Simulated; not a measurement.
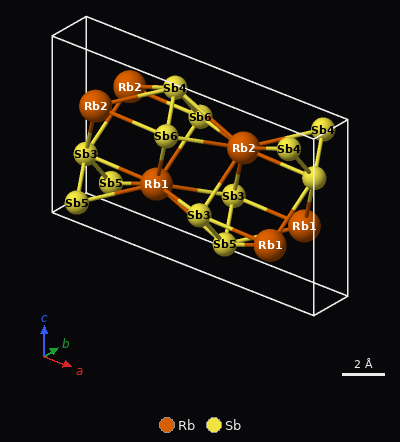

The structure (ball-and-stick view of the cell 2 times as large as that of the calculation, set on its symmetry axes, seen slightly off an axis; atoms are numbered from 1 in the order of the input).

**Single-point calculation, with input and output: RbSb₂**

RbSb₂ (C2/m, 6 atoms in the cell), computed with DFT PBE, scalar-relativistic, plane waves, PAW, no spin polarisation.

The structure derives from a Materials Project entry. It belongs to a series of runs on one base structure; here: structure listed in a database for this formula (C2/m, No. 12). Figures and captions count atoms from 1; the log counts them from 0 in places.

## Output
```
Engine: dft, aarch64-unknown-linux-gnu
Pseudopotentials: kind: paw
Pseudopotential: Rb, paw, valence charge 9, recommended cutoff 420 eV (normal), Rb.paw
Pseudopotential: Sb, paw, valence charge 15, recommended cutoff 420 eV (normal), Sb.paw
Functional definition: PBE
  parameter kappa = 0.804
  parameter beta = 0.06672455060314922
  exchange = pbe_x(kappa = kappa, mu = beta*pi^2/3)
  correlation = pbe_c(beta = beta)
Crystal: 6 atoms, lattice volume = 249.767 Å³
Basis set: ecut = 420 eV, 4869 PW (Γ), exchange–correlation on 100×100×120 points (8 copies of the dense FFT grid, shifted against one another)
Bands: 47, of which v1, the nominal top of the filled ones, is band 39 counted from 1 (38 counted from 0)
Symmetry: 4 space group operations
Space group: C2/m (ITA 12), of the structure as read, at distance tolerance 6.3e-5 Å
k-points: 14 of 32
Non-local potential: Rb, projectors of the file, l = 0: 3, l = 1: 2, l = 2: 2
Non-local potential: Sb, projectors of the file, l = 0: 2, l = 1: 2, l = 2: 2, l = 3: 2
PAW form: soft (Blöchl's): semilocal exchange-correlation on the pseudo side does not see the compensation charge
PAW one-centre angular grid: Rb, 110 points (default); XC on 64 Gauss nodes
PAW one-centre angular grid: Sb, 590 points (default); XC on 64 Gauss nodes
Initial density: superposition of atomic densities (neutral atoms: chi_scale 0, normalization atom), corrected by the library's trained network
Initial wavefunctions: pseudopotential atomic-orbital guess
Functional: x = pbe(κ = 0.804, μ = 0.2195149727645171), c = pbe(β = 0.06672455060314922)
SCF iter   1: F=—  HF=-32474.413817 eV  |F-HF|=—  |Δ(HF+E_count)|=         —  Δρ=2.00e-3  dr2=1.84e-2  ethr=1.77e-3  ⟨swp⟩=9.3  Hψ=2879  notcnv=0
preconditioner: auto → Resta (q_TF=auto, 2.247 Å⁻¹)  ε∞=3.0  [insulator: Δε(μ)=0.353 eV  Ē_g=9.665 eV  σ=0.100 eV  W_gap=0.99  n_scr=50 (ndim 8)  ℏωp=13.7 eV  f_vac=0.092  D(μ)=0.03/eV (n_scr^D=0)  ε∞_Penn≈3.0]
SCF iter   2: F=—  HF=-32474.409827 eV  |F-HF|=—  |Δ(HF+E_count)|=   3.99e-3  Δρ=9.55e-4  dr2=4.67e-3  ethr=2.35e-5  ⟨swp⟩=2.0  Hψ=1315  notcnv=0
SCF iter   3: F=—  HF=-32474.409832 eV  |F-HF|=—  |Δ(HF+E_count)|=   5.38e-6  Δρ=3.89e-4  dr2=5.27e-4  ethr=5.99e-6  ⟨swp⟩=3.0  Hψ=1099  notcnv=0
automatic band count: iteration 3 solves 46 bands in place of 47: the levels show a gap, and the empty bands left out lie too high to hold charge; the band table lists the bands solved (type scf.n_extra_bands for more)
SCF iter   4: F=—  HF=-32474.409899 eV  |F-HF|=—  |Δ(HF+E_count)|=   6.71e-5  Δρ=1.51e-4  dr2=8.94e-5  ethr=6.76e-7  ⟨swp⟩=3.0  Hψ=1177  notcnv=0
SCF iter   5: F=—  HF=-32474.410032 eV  |F-HF|=—  |Δ(HF+E_count)|=   1.33e-4  Δρ=5.48e-5  dr2=2.77e-5  ethr=1.15e-7  ⟨swp⟩=2.0  Hψ=1168  notcnv=0
SCF iter   6: F=—  HF=-32474.410038 eV  |F-HF|=—  |Δ(HF+E_count)|=   5.99e-6  Δρ=2.52e-5  dr2=3.74e-6  ethr=3.55e-8  ⟨swp⟩=2.1  Hψ=797  notcnv=0
SCF iter   7: F=—  HF=-32474.410039 eV  |F-HF|=—  |Δ(HF+E_count)|=   1.39e-6  Δρ=9.01e-6  dr2=2.70e-7  ethr=4.79e-9  ⟨swp⟩=2.0  Hψ=726  notcnv=0
SCF iter   8: F=-32474.410040 eV  HF=-32474.410040 eV  |F-HF|=1.08e-8  |Δ(HF+E_count)|=   2.10e-7  Δρ=1.40e-6  dr2=6.58e-9  ethr=1.28e-10  ⟨swp⟩=10.5  Hψ=2917  notcnv=0
SCF 1 converged in 8 iterations: F = -32474.410040 eV  dr2 = 6.58e-9
  greatest PAW one-centre occupation: 0.996 electrons in one spin orbital (limit 2), on the Sb atom at site 5 (counted from 0), in its partial waves of l = 2
```

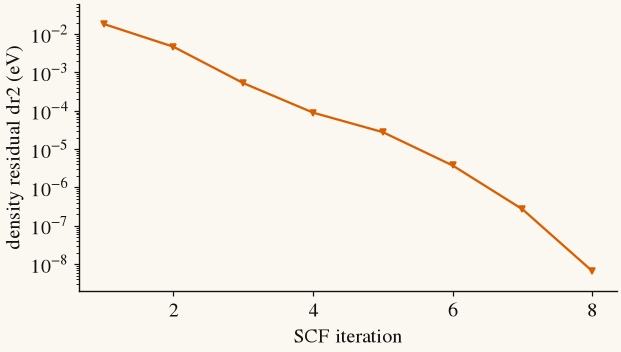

Convergence of the self-consistent field: density residual dr2 against the SCF iteration. The residual falls at every step.

```
SCF converged after 8 iterations
Free energy (F): -32474.410040 eV
Harris-Foulkes:  -32474.410040 eV  (|F-HF|=1.08e-8)
Internal energy: -32474.409821 eV  (E = F + TS)
E sigma→0 (E₀):  -32474.409930 eV
Entropy (-TS):   -0.000218 eV (-0.036 meV/atom)
Fermi energy:    6.224174 eV
--- Per-component energies (eV) ---
  E_band       = -1037.906457
  E_kinetic    = 1213.261268
  E_local      = -9636.515648  (includes V_loc(G=0)·N_el)
  E_nonlocal   = 1796.382619
  E_hartree    = 4151.225816
  E_xc         = -814.307752
  E_vxc        = -657.918292  (∫ρ·V_xc dr)
  E_paw        = -23539.451077  (= ΣΔE_a)
  E_vpaw       = -2055.569302  (= ΣTr[D̂ρ^β])
  E_aug_tail   = -0.000008  (compensation charges beyond the density's cutoff)
  E_ewald      = -5645.005039
  E_smearing   = -0.000218  (= −TS)
  E_closure    = -0.000000  (closes the sum)
  Σ components = -32474.410040   (vs F -32474.410040, Δ=0.00e0)
--- Forces (eV/Å), atoms counted from 1 ---
  atom   1  Rb     0.00908462     0.00000000     0.00465563
  atom   2  Rb    -0.00908462     0.00000000    -0.00465563
  atom   3  Sb    -0.08111007     0.00000000     0.09571203
  atom   4  Sb    -0.11810943     0.00000000     0.09475791
  atom   5  Sb     0.11810943     0.00000000    -0.09475791
  atom   6  Sb     0.08111007     0.00000000    -0.09571203
  max |Σ_I F_I| component: 1.39e-17 eV/Å
--- Stress (GPa, compression-positive) ---
        0.345433       0.000000      -0.012202
        0.000000       1.192423       0.000000
       -0.012202       0.000000       0.340404
  P = ⅓ Tr σ = 0.6261 GPa (6.261 kbar)
--- Band table (eV; the first three rows and the last of 14) ---
  k-point 0: bands = ["-23.2043", "-23.1586", "-23.1405", "-23.1244", "-23.0971", "-23.0930", "-23.0687", "-23.0598", "-23.0339", "-23.0180", "-22.5658", "-22.5637", "-22.5489", "-22.5479", "-22.4250", "-22.4250", "-22.4039", "-22.4034", "-22.3673", "-22.3654", "-21.7540", "-21.7513", "-5.9400", "-5.8941", "-5.8628", "-5.8310", "-5.7668", "-5.7640", "-5.4131", "-4.3877", "-1.6703", "-0.5806", "2.6252", "3.8865", "3.9146", "3.9441", "4.6321", "5.3580", "5.6866", "6.7500", "6.7914", "7.3588", "8.2279", "8.2483", "8.8482", "9.6267"]
  k-point 1: bands = ["-23.2043", "-23.1586", "-23.1405", "-23.1244", "-23.0971", "-23.0930", "-23.0687", "-23.0598", "-23.0339", "-23.0180", "-22.5658", "-22.5637", "-22.5487", "-22.5481", "-22.4251", "-22.4250", "-22.4041", "-22.4032", "-22.3664", "-22.3663", "-21.7536", "-21.7517", "-5.9675", "-5.9172", "-5.8696", "-5.8325", "-5.7655", "-5.7653", "-5.2872", "-4.4799", "-1.4536", "-0.8247", "2.7336", "3.5064", "3.9494", "4.5630", "4.6932", "4.9317", "5.3820", "6.3910", "7.1622", "7.6544", "8.4830", "8.7530", "9.0598", "9.2149"]
  k-point 2: bands = ["-23.2057", "-23.1534", "-23.1312", "-23.1218", "-23.0926", "-23.0882", "-23.0673", "-23.0594", "-23.0342", "-23.0199", "-22.5684", "-22.5658", "-22.5607", "-22.5581", "-22.4257", "-22.4257", "-22.4033", "-22.4029", "-22.3637", "-22.3625", "-21.7462", "-21.7442", "-5.9328", "-5.9117", "-5.9064", "-5.8747", "-5.8380", "-5.8193", "-4.9255", "-3.8911", "-2.0117", "-1.0066", "2.3860", "2.8587", "2.9250", "4.1477", "4.2872", "5.0781", "5.5044", "6.7263", "7.3446", "7.7453", "8.2266", "9.0685", "9.2089", "10.0491"]
  k-point 13: bands = ["-23.2043", "-23.1586", "-23.1405", "-23.1243", "-23.0972", "-23.0930", "-23.0687", "-23.0598", "-23.0338", "-23.0179", "-22.5658", "-22.5637", "-22.5487", "-22.5481", "-22.4250", "-22.4250", "-22.4038", "-22.4032", "-22.3663", "-22.3662", "-21.7530", "-21.7528", "-6.0368", "-6.0180", "-5.8750", "-5.8331", "-5.7686", "-5.7631", "-5.1594", "-4.3113", "-1.4344", "-0.9744", "2.4937", "3.4951", "3.9614", "4.6071", "4.6136", "5.1619", "5.5698", "6.5819", "7.1368", "7.5222", "8.5050", "8.6207", "9.0944", "9.2021"]
```

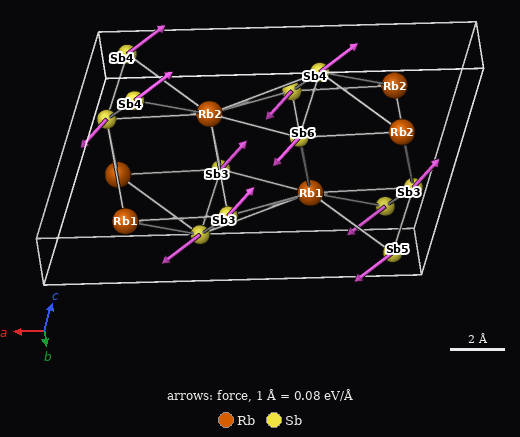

Forces on the atoms as pink arrows (ball-and-stick view of the cell 2 times as large as that of the calculation, set on its symmetry axes, seen at an oblique angle; atoms are numbered from 1 in the order of the input); the smallest are left out. The largest act on Sb4, Sb5 (0.15 eV/Å); Sb3, Sb6 (0.13 eV/Å). The geometry is not a stationary point of this energy.

This output came from the following input.

## Input file
```yaml
crystal:
  lattice:
    - [7.0700457525, -2.101182195, 0.0]
    - [7.0700457525, 2.101182195, 0.0]
    - [-2.3264216322, 0.0, 8.4065701793]
  atoms:
    - { symbol: Rb, position: [0.83349037, 0.83349037, 0.30050652] }
    - { symbol: Rb, position: [0.16650963, 0.16650963, 0.69949348] }
    - { symbol: Sb, position: [0.56322278, 0.56322278, 0.31313777] }
    - { symbol: Sb, position: [0.9054108, 0.9054108, 0.88859418] }
    - { symbol: Sb, position: [0.09458921, 0.09458921, 0.11140582] }
    - { symbol: Sb, position: [0.43677722, 0.43677722, 0.68686223] }
basis:
  ecutwfc: 420
kpoints:
  mp_grid: { grid: [4, 4, 2] }
hamiltonian:
  xc: pbe
scf:
  occupations: { method: gaussian, width: 0.1 }
  lower_state_search: "off"
output:
  forces: true
  stress: true
  eigenvalues: true
```

Run as:
```bash
dft run input.yaml --threads 1 --pin off --max-ram 2560MiB --backend cpu --events-out ev --progress --plain --runs-dir out
```

## Results in brief

- outcome: converged
- space group (tolerance 0.01 Å): C2/m (12)
- electrons treated: 78
- free energy: −32474.4100 eV
- Fermi energy: 6.224 eV
- gap on the k-point mesh: 0.33 eV
- pressure: 0.63 GPa
- largest force (length of the vector): 0.151 eV/Å
- hardware: 1 thread of Arm Neoverse V2, 24 GiB of memory available, shared host
- wall time: 8.6 s
- peak memory: 0.51 GiB
